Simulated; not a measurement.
# Zn_i (6-fold void) in ZnS (F-43m), charge +2

How does the lattice of ZnS (F-43m) respond to Zn_i (6-fold void) at charge +2, and which states lie at the filling edge? The model is a cell of 54 host atoms with 1 Zn put in.

Method: plane-wave PAW DFT, r2SCAN and PBEsol; relaxation and single points of a defect supercell at fixed charge in a uniform background.

## Step 1: The structure

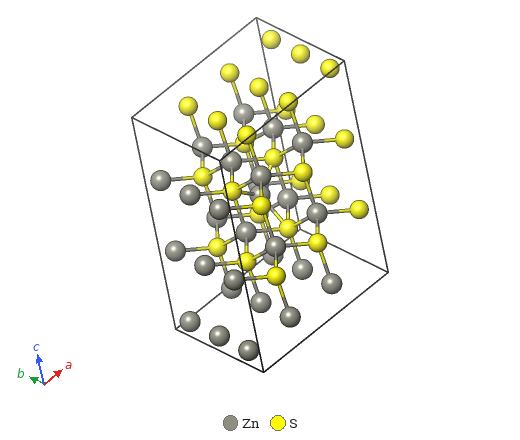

The starting structure, seen slightly off an axis (zinc grey, sulfur yellow). Bonds to atoms that aren't drawn are left out.

The cell holds 55 atoms: 28 Zn and 27 S. Its edges and angles: a = 11.435 Å, b = 11.435 Å, c = 11.435 Å, α = 60.0°, β = 60.0°, γ = 60.0°. It derives from ZnS (space group F-43m). Nearest the centre at fractional (0.125, 0.292, 0.792): Zn55 at 0.00 Å, Zn7 at 2.23 Å, S6 at 2.23 Å, Zn29 at 2.23 Å, S42 at 2.23 Å, S4 at 2.23 Å, Zn11 at 2.23 Å, S48 at 3.50 Å. The cell carries charge +2.

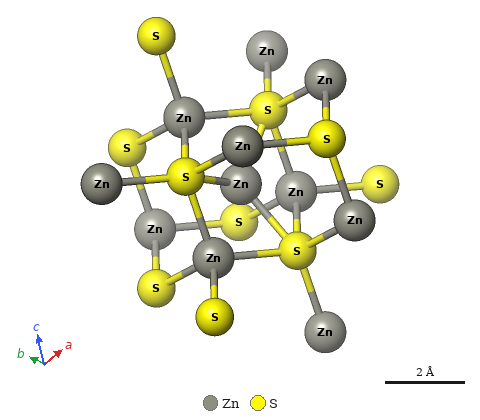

The atoms within 5 Å of the centre.

Known beforehand: the electronic dielectric constant, 6.09, and the static one, 9.21, computed on the host (DFPT, PBEsol, on the r2SCAN cell), and a cell off the functional's own equilibrium shifts the ionic part.

The cell's shortest repeat is 11.4 Å.

## Step 2: Relaxation, r2SCAN

Each atom starts 0.05 Å or so off its site in a random direction: a symmetric start keeps its symmetry, and would miss off-centre moves and Jahn–Teller distortions. Forces are taken at one point at (¼, ¼, ¼). The cell holds 2 electrons fewer than the neutral one, with a uniform background that keeps it neutral on the whole.

Contents of qp2.relax/input.yaml:

```yaml
crystal:
  lattice:
    - [0.0, 8.08548368, 8.08548368]
    - [8.08548368, 0.0, 8.08548368]
    - [8.08548368, 8.08548368, 0.0]
  atoms:
    - { symbol: Zn, position: [0.0, 0.0, 0.0] }
    - { symbol: S, position: [0.25, 0.25, 0.25] }
    - { symbol: Zn, position: [0.0, 0.0, 0.33333333] }
    - { symbol: S, position: [0.25, 0.25, 0.58333333] }
    - { symbol: Zn, position: [0.0, 0.0, 0.66666667] }
    - { symbol: S, position: [0.25, 0.25, 0.91666667] }
    - { symbol: Zn, position: [0.0, 0.33333333, 0.0] }
    - { symbol: S, position: [0.25, 0.58333333, 0.25] }
    - { symbol: Zn, position: [0.0, 0.33333333, 0.33333333] }
    - { symbol: S, position: [0.25, 0.58333333, 0.58333333] }
    - { symbol: Zn, position: [0.0, 0.33333333, 0.66666667] }
    - { symbol: S, position: [0.25, 0.58333333, 0.91666667] }
    - { symbol: Zn, position: [0.0, 0.66666667, 0.0] }
    - { symbol: S, position: [0.25, 0.91666667, 0.25] }
    - { symbol: Zn, position: [0.0, 0.66666667, 0.33333333] }
    - { symbol: S, position: [0.25, 0.91666667, 0.58333333] }
    - { symbol: Zn, position: [0.0, 0.66666667, 0.66666667] }
    - { symbol: S, position: [0.25, 0.91666667, 0.91666667] }
    - { symbol: Zn, position: [0.33333333, 0.0, 0.0] }
    - { symbol: S, position: [0.58333333, 0.25, 0.25] }
    - { symbol: Zn, position: [0.33333333, 0.0, 0.33333333] }
    - { symbol: S, position: [0.58333333, 0.25, 0.58333333] }
    - { symbol: Zn, position: [0.33333333, 0.0, 0.66666667] }
    - { symbol: S, position: [0.58333333, 0.25, 0.91666667] }
    - { symbol: Zn, position: [0.33333333, 0.33333333, 0.0] }
    - { symbol: S, position: [0.58333333, 0.58333333, 0.25] }
    - { symbol: Zn, position: [0.33333333, 0.33333333, 0.33333333] }
    - { symbol: S, position: [0.58333333, 0.58333333, 0.58333333] }
    - { symbol: Zn, position: [0.33333333, 0.33333333, 0.66666667] }
    - { symbol: S, position: [0.58333333, 0.58333333, 0.91666667] }
    - { symbol: Zn, position: [0.33333333, 0.66666667, 0.0] }
    - { symbol: S, position: [0.58333333, 0.91666667, 0.25] }
    - { symbol: Zn, position: [0.33333333, 0.66666667, 0.33333333] }
    - { symbol: S, position: [0.58333333, 0.91666667, 0.58333333] }
    - { symbol: Zn, position: [0.33333333, 0.66666667, 0.66666667] }
    - { symbol: S, position: [0.58333333, 0.91666667, 0.91666667] }
    - { symbol: Zn, position: [0.66666667, 0.0, 0.0] }
    - { symbol: S, position: [0.91666667, 0.25, 0.25] }
    - { symbol: Zn, position: [0.66666667, 0.0, 0.33333333] }
    - { symbol: S, position: [0.91666667, 0.25, 0.58333333] }
    - { symbol: Zn, position: [0.66666667, 0.0, 0.66666667] }
    - { symbol: S, position: [0.91666667, 0.25, 0.91666667] }
    - { symbol: Zn, position: [0.66666667, 0.33333333, 0.0] }
    - { symbol: S, position: [0.91666667, 0.58333333, 0.25] }
    - { symbol: Zn, position: [0.66666667, 0.33333333, 0.33333333] }
    - { symbol: S, position: [0.91666667, 0.58333333, 0.58333333] }
    - { symbol: Zn, position: [0.66666667, 0.33333333, 0.66666667] }
    - { symbol: S, position: [0.91666667, 0.58333333, 0.91666667] }
    - { symbol: Zn, position: [0.66666667, 0.66666667, 0.0] }
    - { symbol: S, position: [0.91666667, 0.91666667, 0.25] }
    - { symbol: Zn, position: [0.66666667, 0.66666667, 0.33333333] }
    - { symbol: S, position: [0.91666667, 0.91666667, 0.58333333] }
    - { symbol: Zn, position: [0.66666667, 0.66666667, 0.66666667] }
    - { symbol: S, position: [0.91666667, 0.91666667, 0.91666667] }
    - { symbol: Zn, position: [0.125, 0.291667, 0.791667] }
  host:
    repeats: [3, 3, 3]
    atoms:
      - { symbol: Zn, position: [0.0, 0.0, 0.0] }
      - { symbol: S, position: [0.75, 0.75, 0.75] }
total_charge: 2
basis:
  ecutwfc: 500
  xc_grid: 2
hamiltonian:
  xc: r2scan
  pseudopotentials: { kind: paw, paw: { folder: soft_1 } }
kpoints:
  mp_grid: { grid: [1, 1, 1], shift: [0.25, 0.25, 0.25] }
scf:
  occupations: { method: fixed }
  max_iter: 100
output:
  forces: true
  charged_corrections:
    epsilon: 6.09
    static_epsilon: 9.21
    defect_position: [0.125, 0.291667, 0.791667]
relax:
  f_tol: 0.02
  max_steps: 80
  random_displacement: { amplitude: 0.05, seed: 1257 }
checkpoint:
  write: "../qp2.relax.run"
  compress: false
  write_wavefunctions: true
  write_every: 100000
```

Run with:

```bash
> dft run input.yaml --threads 8 --pin off --max-ram 15073MiB --backend cpu --events-out ev --progress --plain --runs-dir out
```

Numbers of over 12 decimals in the logs are rounded to 6 here.

The log of the run:

```text
[... repeated set-up lines and file paths are left out, and long positions are rounded to six places ...]
Engine: dft, aarch64-unknown-linux-gnu
Pseudopotentials: kind: paw
Pseudopotential: Zn, paw, valence charge 12, recommended cutoff 500 eV (meta_gga), soft_1/Zn.paw
Pseudopotential: S, paw, valence charge 6, recommended cutoff 500 eV (meta_gga), soft_1/S.paw
Functional definition: r2SCAN
  parameter k0 = 0.174
  parameter k1 = 0.065
  parameter a1 = 4.9479
  exchange = r2scan_x(k0 = k0, k1 = k1, a1 = a1)
  correlation = r2scan_c
Crystal: 55 atoms, lattice volume = 1057.178 Å³
Basis set: ecut = 500 eV, 26813 PW (Γ), exchange–correlation on 180×180×180 points (8 copies of the dense FFT grid, shifted against one another)
Bands: 303, of which v1, the nominal top of the filled ones, is band 248 counted from 1 (247 counted from 0)
Symmetry: 1 space group operations
k-points: 1
Non-local potential: Zn, projectors of the file, l = 0: 2, l = 1: 2, l = 2: 3, l = 3: 1
Non-local potential: S, projectors of the file, l = 0: 2, l = 1: 2, l = 2: 1
PAW form: soft (Blöchl's): semilocal exchange-correlation on the pseudo side does not see the compensation charge
PAW frozen core: Zn, regenerated for the run's functional (the file was generated under x = pbe(κ = 0.804, μ = 0.219515), c = pbe(β = 0.066725))
PAW frozen core: S, regenerated for the run's functional (the file was generated under x = pbe(κ = 0.804, μ = 0.219515), c = pbe(β = 0.066725))
PAW one-centre angular grid: Zn, 590 points (default); XC on 160 Gauss nodes
PAW one-centre angular grid: S, 302 points (default); XC on 160 Gauss nodes
Initial density: superposition of atomic densities (chi_scale 0.1, normalization cell, long waves kept (reshape's long-wave potential 0.17 eV rms))
Initial wavefunctions: pseudopotential atomic-orbital guess
Functional: x = r2scan, c = r2scan; τ floored in thin density (d = 2e-4 eV/Å³)
SCF iter   1: F=—  HF=-117641.040024 eV  |F-HF|=—  |Δ(HF+E_count)|=         —  Δρ=6.93e-2  dr2=2.76e1  dr2_τ=4.17e-1  ethr=3.10e-3  ⟨swp⟩=6.0  Hψ=1132  notcnv=0  defer=52
preconditioner: auto → Resta (q_TF=auto, 2.405 Å⁻¹)  ε∞=5.3  [insulator: Δε(μ)=2.079 eV  Ē_g=12.253 eV  n_scr=258 (ndim 8)  ℏωp=25.4 eV  f_vac=0.000  ε∞_Penn≈5.3]
SCF iter   2: F=—  HF=-117635.944926 eV  |F-HF|=—  |Δ(HF+E_count)|=    5.10e0  Δρ=1.89e-2  dr2=3.46e0  dr2_τ=6.77e-2  ethr=3.10e-3  ⟨swp⟩=2.0  Hψ=556  notcnv=0  defer=53
SCF iter   3: F=—  HF=-117635.776598 eV  |F-HF|=—  |Δ(HF+E_count)|=   1.68e-1  Δρ=1.45e-2  dr2=1.73e0  dr2_τ=1.36e-2  ethr=6.97e-4  ⟨swp⟩=3.0  Hψ=555  notcnv=0  defer=53
SCF iter   4: F=—  HF=-117635.813100 eV  |F-HF|=—  |Δ(HF+E_count)|=   3.65e-2  Δρ=5.32e-3  dr2=1.83e-1  dr2_τ=1.73e-3  ethr=3.50e-4  ⟨swp⟩=2.0  Hψ=475  notcnv=0  defer=53
SCF iter   5: F=—  HF=-117635.850460 eV  |F-HF|=—  |Δ(HF+E_count)|=   3.74e-2  Δρ=2.18e-3  dr2=2.65e-2  dr2_τ=5.98e-4  ethr=3.69e-5  ⟨swp⟩=3.0  Hψ=588  notcnv=0  defer=53
SCF iter   6: F=—  HF=-117635.845308 eV  |F-HF|=—  |Δ(HF+E_count)|=   5.15e-3  Δρ=1.04e-3  dr2=6.12e-3  dr2_τ=5.67e-5  ethr=5.34e-6  ⟨swp⟩=2.0  Hψ=503  notcnv=0  defer=53
SCF iter   7: F=—  HF=-117635.845857 eV  |F-HF|=—  |Δ(HF+E_count)|=   5.49e-4  Δρ=2.78e-4  dr2=6.77e-4  dr2_τ=1.21e-5  ethr=1.23e-6  ⟨swp⟩=2.0  Hψ=525  notcnv=0  defer=53
SCF iter   8: F=—  HF=-117635.846043 eV  |F-HF|=—  |Δ(HF+E_count)|=   1.86e-4  Δρ=9.72e-5  dr2=5.13e-5  dr2_τ=8.08e-7  ethr=1.37e-7  ⟨swp⟩=2.0  Hψ=460  notcnv=0  defer=53
SCF iter   9: F=—  HF=-117635.846068 eV  |F-HF|=—  |Δ(HF+E_count)|=   2.56e-5  Δρ=7.61e-5  dr2=3.07e-5  dr2_τ=2.86e-7  ethr=2.02e-9  ⟨swp⟩=6.0  Hψ=1321  notcnv=0
SCF iter  10: F=-117635.846054 eV  HF=-117635.846054 eV  |F-HF|=1.94e-7  |Δ(HF+E_count)|=   1.43e-5  Δρ=1.42e-5  dr2=1.34e-6  dr2_τ=3.71e-8  ethr=2.02e-9  ⟨swp⟩=3.0  Hψ=1236  notcnv=0
SCF 1 converged in 10 iterations: F = -117635.846054 eV  dr2 = 1.34e-6
  greatest PAW one-centre occupation: 0.985 electrons in one spin orbital (limit 2), on the Zn atom at site 10 (counted from 0), in its partial waves of l = 2
relax step   1: F+E_penalty+E_count = -117635.84605378 eV  Δ(F+E_penalty+E_count) = +0.000e0 eV  max|allowed force component| = 3.886e0 eV/Å  Δτ_max = 0.0000 Å  (10 SCF iters, dr2 threshold 1.00e-5 eV, accepted)
[... the SCF cycles and remarks between the steps are left out from here to the last step ...]
relax step   2: F+E_penalty+E_count = -117637.55120130 eV  Δ(F+E_penalty+E_count) = -1.705e0 eV  max|allowed force component| = 2.071e0 eV/Å  Δτ_max = 0.1348 Å  (6 SCF iters, dr2 threshold 1.00e-4 eV, accepted)
relax step   3: F+E_penalty+E_count = -117638.38207574 eV  Δ(F+E_penalty+E_count) = -8.309e-1 eV  max|allowed force component| = 3.304e-1 eV/Å  Δτ_max = 0.1954 Å  (8 SCF iters, dr2 threshold 1.00e-4 eV, accepted)
relax step   4: F+E_penalty+E_count = -117638.47865886 eV  Δ(F+E_penalty+E_count) = -9.658e-2 eV  max|allowed force component| = 3.026e-1 eV/Å  Δτ_max = 0.2000 Å  (8 SCF iters, dr2 threshold 6.82e-6 eV, accepted)
relax step   5: F+E_penalty+E_count = -117638.58729674 eV  Δ(F+E_penalty+E_count) = -1.086e-1 eV  max|allowed force component| = 2.854e-1 eV/Å  Δτ_max = 0.1956 Å  (8 SCF iters, dr2 threshold 5.72e-6 eV, accepted)
relax step   6: F+E_penalty+E_count = -117638.70863396 eV  Δ(F+E_penalty+E_count) = -1.213e-1 eV  max|allowed force component| = 2.537e-1 eV/Å  Δτ_max = 0.1924 Å  (6 SCF iters, dr2 threshold 6.84e-5 eV, accepted)
relax step   7: F+E_penalty+E_count = -117638.82809223 eV  Δ(F+E_penalty+E_count) = -1.195e-1 eV  max|allowed force component| = 1.047e-1 eV/Å  Δτ_max = 0.1987 Å  (6 SCF iters, dr2 threshold 5.08e-5 eV, accepted)
relax step   8: F+E_penalty+E_count = -117638.86755632 eV  Δ(F+E_penalty+E_count) = -3.946e-2 eV  max|allowed force component| = 6.894e-2 eV/Å  Δτ_max = 0.1653 Å  (8 SCF iters, dr2 threshold 1.86e-6 eV, accepted)
relax step   9: F+E_penalty+E_count = -117638.87149417 eV  Δ(F+E_penalty+E_count) = -3.938e-3 eV  max|allowed force component| = 4.189e-2 eV/Å  Δτ_max = 0.0217 Å  (7 SCF iters, dr2 threshold 8.09e-7 eV, accepted)
relax step  10: F+E_penalty+E_count = -117638.87336378 eV  Δ(F+E_penalty+E_count) = -1.870e-3 eV  max|allowed force component| = 3.273e-2 eV/Å  Δτ_max = 0.0180 Å  (6 SCF iters, dr2 threshold 6.48e-7 eV, accepted)
SCF iter   1: F=—  HF=-117638.871513 eV  |F-HF|=—  |Δ(HF+E_count)|=         —  Δρ=3.62e-4  dr2=9.16e-4  dr2_τ=2.61e-3  ethr=1.23e-6  ⟨swp⟩=6.0  Hψ=769  notcnv=0  defer=53
SCF iter   2: F=—  HF=-117638.873577 eV  |F-HF|=—  |Δ(HF+E_count)|=   2.06e-3  Δρ=1.86e-4  dr2=1.59e-4  dr2_τ=4.58e-6  ethr=1.85e-7  ⟨swp⟩=2.0  Hψ=581  notcnv=0  defer=53
SCF iter   3: F=—  HF=-117638.873603 eV  |F-HF|=—  |Δ(HF+E_count)|=   2.62e-5  Δρ=5.63e-5  dr2=1.83e-5  dr2_τ=6.02e-7  ethr=3.20e-8  ⟨swp⟩=2.0  Hψ=462  notcnv=0  defer=52
SCF iter   4: F=—  HF=-117638.874267 eV  |F-HF|=—  |Δ(HF+E_count)|=   6.63e-4  Δρ=3.05e-5  dr2=5.58e-6  dr2_τ=6.30e-8  ethr=3.69e-9  ⟨swp⟩=2.0  Hψ=503  notcnv=0  defer=48
SCF iter   5: F=—  HF=-117638.874265 eV  |F-HF|=—  |Δ(HF+E_count)|=   2.33e-6  Δρ=6.73e-6  dr2=7.43e-7  dr2_τ=8.90e-9  ethr=1.12e-9  ⟨swp⟩=2.0  Hψ=474  notcnv=0  defer=48
SCF iter   6: F=-117638.874265 eV  HF=-117638.874265 eV  |F-HF|=2.62e-9  |Δ(HF+E_count)|=   8.02e-8  Δρ=1.50e-6  dr2=3.09e-8  dr2_τ=1.07e-9  ethr=2.02e-11  ⟨swp⟩=4.0  Hψ=1304  notcnv=0
SCF 11 converged in 6 iterations: F = -117638.874265 eV  dr2 = 3.09e-8
relax step  11: F+E_penalty+E_count = -117638.87426464 eV  Δ(F+E_penalty+E_count) = -9.009e-4 eV  max|allowed force component| = 3.172e-3 eV/Å  Δτ_max = 0.0082 Å  (6 SCF iters, accepted)
NSCF: frozen V_eff on 1 k-points
the band table was solved once a step of the walk had ended and its energy, with any forces and stress, was formed, with the checks that follow a solve (1308 applications of the Hamiltonian). They found nothing against the state; [...]
iter 1 solved again at ethr=6.25e-12 eV; its pass at ethr=3.10e-3 eV (dr2=3.10e-8 eV) is discarded
SCF iter   1: F=—  HF=-117638.874265 eV  |F-HF|=—  |Δ(HF+E_count)|=         —  Δρ=1.51e-6  dr2=3.09e-8  dr2_τ=1.07e-9  ethr=6.25e-12  ⟨swp⟩=1.0  Hψ=843  notcnv=0
SCF iter   2: F=-117638.874265 eV  HF=-117638.874265 eV  |F-HF|=1.16e-10  |Δ(HF+E_count)|=   3.29e-9  Δρ=8.17e-7  dr2=1.31e-8  dr2_τ=1.07e-10  ethr=6.23e-12  ⟨swp⟩=3.0  Hψ=800  notcnv=0
SCF 12 converged in 2 iterations: F = -117638.874265 eV  dr2 = 1.31e-8
NSCF: frozen V_eff on 1 k-points
the band table was solved once a step of the walk had ended and its energy, with any forces and stress, was formed, with the checks that follow a solve (921 applications of the Hamiltonian). They found nothing against the state; [...]
SCF converged after 2 iterations
Free energy (F): -117638.874265 eV
Harris-Foulkes:  -117638.874265 eV  (|F-HF|=1.16e-10)
Internal energy: -117638.874265 eV  (E = F + TS)
E sigma→0 (E₀):  -117638.874265 eV
Fermi energy:    5.763977 eV
--- Per-component energies (eV) ---
  E_band       = 41.706334
  E_kinetic    = 6938.869020
  E_local      = -63342.307353  (includes V_loc(G=0)·N_el)
  E_nonlocal   = 24060.997821
  E_hartree    = 24254.178781
  E_xc         = -4212.737036
  E_vxc        = -3823.877900  (∫ρ·V_xc dr)
  E_paw        = -70314.277487  (= ΣΔE_a)
  E_vpaw       = -12485.255011  (= ΣTr[D̂ρ^β])
  E_aug_tail   = 0.002014  (compensation charges beyond the density's cutoff)
  E_vtau       = 184.920757  (kinetic-family band-sum trace: ∫τ·v_τ [+ j·A + Jᵃ·Aᵃ] dr)
  E_ewald      = -35015.523051
  E_core_change = -8.076974  (= ΣΔE_core)
  E_smearing   = -0.000000  (= −TS)
  E_closure    = -0.000000  (closes the sum)
  E_deformation_potential = 24.275760  (in the stress; not in F)
  Σ components = -117638.874265   (vs F -117638.874265, Δ=0.00e0)
--- Forces (eV/Å), atoms counted from 1 ---
  atom   1  Zn     0.00113812    -0.00101463    -0.00212166
  atom   2  S     -0.00055248     0.00098170     0.00069341
  [... 1 atom left out ...]
  atom   4  S      0.00308509     0.00086279    -0.00077980
  [... 1 atom left out ...]
  atom   6  S      0.00013645     0.00049647    -0.00099037
  atom   7  Zn    -0.00125273    -0.00163293     0.00058784
  [... 2 atoms left out ...]
  atom  10  S      0.00012170     0.00021348    -0.00303729
  atom  11  Zn     0.00074372    -0.00094585     0.00118046
  [... 5 atoms left out ...]
  atom  17  Zn    -0.00232586     0.00039967    -0.00073923
  [... 11 atoms left out ...]
  atom  29  Zn    -0.00034475    -0.00201896     0.00008418
  [... 12 atoms left out ...]
  atom  42  S     -0.00017364     0.00110953     0.00185440
  [... 5 atoms left out ...]
  atom  48  S     -0.00158289     0.00116952    -0.00119693
  [... 6 atoms left out ...]
  atom  55  Zn     0.00048235    -0.00017117    -0.00002515
  max |Σ_I F_I| component: 1.39e-3 eV/Å
--- Charged-cell corrections in eV (Makov–Payne, q = +2.000 e, ε = 9.210) ---
  F (periodic)     = -117638.874265  (uncorrected; the corrections below are reported, never added to it)
  E_corr1          = +0.886569  (monopole, q²α_M/2εL)
  F Makov-Payne    = -117637.987696  (F + E_corr1; no measured alignment; for a localised charge, not one spread in a band: unchecked)
  no potential alignment in this run, which stands beside a crystal: run the host's input off dft write-host-input, and read the two finished runs by dft place-levels (neither reads a slab, a wire or a sheet, whose cell leaves a vacuum)
--- Band table (eV) ---
  k-point 0: bands = ["-8.0681", "-7.6445", "-7.4466", "-7.4221", [... 295 left out ...] "13.0121", "13.0348", "13.0354", "13.1523"]
--- Relaxed structure (11 steps of the walk, 11 accepted, 0 SCFs on fresh bases) ---
  F+E_penalty+E_count = -117638.87426464 eV   max|allowed force component| = 3.172e-3 eV/Å
  atoms:
    - { symbol: Zn, position: [-0.011850, -0.009152, 0.010508] }
    - { symbol: S, position: [0.248028, 0.250868, 0.251139] }
    [... 1 atom left out ...]
    - { symbol: S, position: [0.248861, 0.251597, 0.584738] }
    [... 1 atom left out ...]
    - { symbol: S, position: [0.249124, 0.251960, 0.916482] }
    - { symbol: Zn, position: [-0.012574, 0.346136, 0.010659] }
    [... 2 atoms left out ...]
    - { symbol: S, position: [0.247970, 0.588941, 0.582260] }
    - { symbol: Zn, position: [-0.011886, 0.345940, 0.655468] }
    [... 5 atoms left out ...]
    - { symbol: Zn, position: [-0.001598, 0.670067, 0.665783] }
    [... 11 atoms left out ...]
    - { symbol: Zn, position: [0.343289, 0.346110, 0.654830] }
    [... 12 atoms left out ...]
    - { symbol: S, position: [0.917402, 0.251613, 0.916195] }
    [... 5 atoms left out ...]
    - { symbol: S, position: [0.914894, 0.588964, 0.915320] }
    [... 6 atoms left out ...]
    - { symbol: Zn, position: [0.166096, 0.168869, 0.833430] }
```

Run time: 2.7 min. Hardware: 8 threads of Arm Neoverse V2, shared host; peak memory 3 GiB; 20 min of CPU time.

The steps of the relaxation:

```csv
step,energy less that of the first step (eV),largest force component (eV/Å)
1,0.0000,3.8857
2,-1.7051,2.0711
3,-2.5360,0.3304
4,-2.6326,0.3026
5,-2.7412,0.2854
6,-2.8626,0.2537
7,-2.9820,0.1047
8,-3.0215,0.0689
9,-3.0254,0.0419
10,-3.0273,0.0327
11,-3.0282,0.0032
```

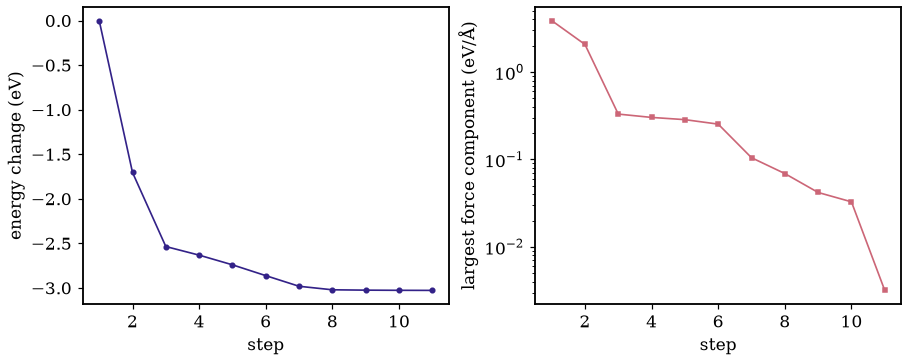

Energy and largest force along the relaxation.

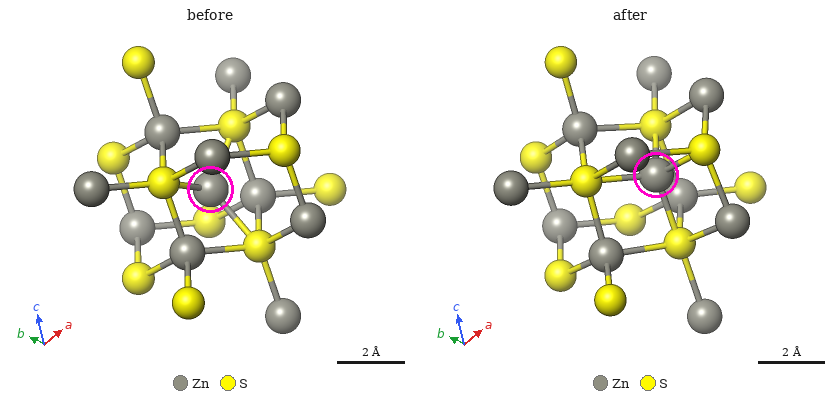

Before and after: the atoms that start within 5 Å of the centre. Zn55, which moves most, is ringed if it is among them.

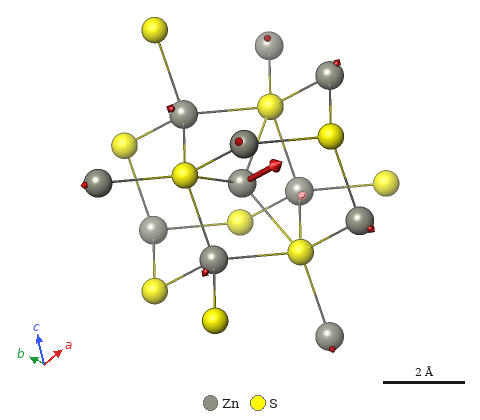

Displacements in the relaxation from the typed sites near the centre, exaggerated, the mean shift taken out; the longest in the cell stands for 1.14 Å.

The atoms that moved most (Å, from the sites as typed, ahead of the random displacement, the mean shift of all atoms taken out):

```csv
atom,dx,dy,dz,length
Zn55,-0.657,0.666,-0.657,1.143
Zn11,0.010,-0.190,0.010,0.191
Zn7,0.188,-0.019,0.006,0.189
Zn29,0.006,-0.019,0.188,0.189
Zn23,-0.166,-0.015,0.009,0.167
Zn1,0.009,-0.015,-0.166,0.167
Zn19,0.005,0.163,0.005,0.163
Zn27,-0.068,-0.092,0.088,0.144
```

The largest force component ends at 0.0032 eV/Å, within the tolerance of 0.02 eV/Å. The energy fell by 3.03 eV, counted from the randomly displaced start.

Neighbours of Zn55 at the end:

```csv
atom,distance (Å)
S4,2.322
S18,2.322
S42,2.322
S6,2.326
Zn19,2.866
Zn29,2.866
Zn7,2.866
Zn23,2.878
Zn11,2.878
Zn1,2.878
```

[end of part 1 of 2]

[Logs are printed without paths, hosts, clocks, repeated set-up lines and the standing remarks that a program may print on its own settings, such as how far it seeks lower states.]

[Hosts, paths, dates, database ids (printed as entryN), source tags and the programs' standing remarks are cut or masked in the printed files.]

[A defect's name tells the site on which it was built; relaxed atoms can leave that site.]

[For some hosts the program warned that the k-mesh of the response run may be too coarse for force constants and the static dielectric constant; such warnings are not shown here.]
